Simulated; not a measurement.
# GaI₃: crystal structure

GaI₃ (space group P2₁/c, No. 14), with a = 9.581 Å, b = 6.097 Å, c = 11.635 Å and β = 107.5°. This is the relaxed structure, by PBEsol.

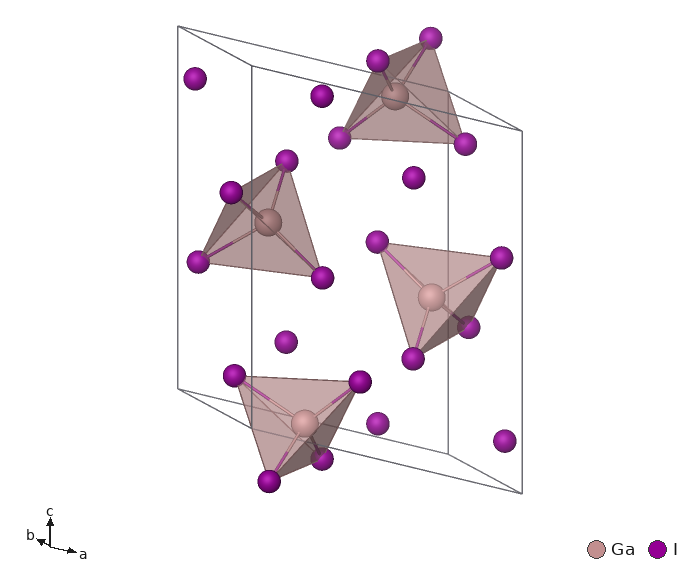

The Ga atoms sit inside the shaded polyhedra. The frame is the conventional cell. Atoms beyond the cell are drawn where they complete the neighbours of those inside.

Around each Ga lie four I, at the corners of a distorted tetrahedron, two at 2.50 Å and two at 2.67 Å. The GaI₄ tetrahedra share edges with one another. The bonds drawn end within small groups of atoms, which aren't bound to one another.

With 4 formula units in a cell of 648.2 Å³ the density is 4.62 g/cm³. Whether GaI₃ takes this structure at room conditions isn't tested here.

Run time: 98 s on 8 threads of AMD EPYC 7B13 (Zen 3), shared host (cell relaxation, PBEsol, GaI3, 16 atoms, k-mesh 3×4×3, cutoff 420 eV).
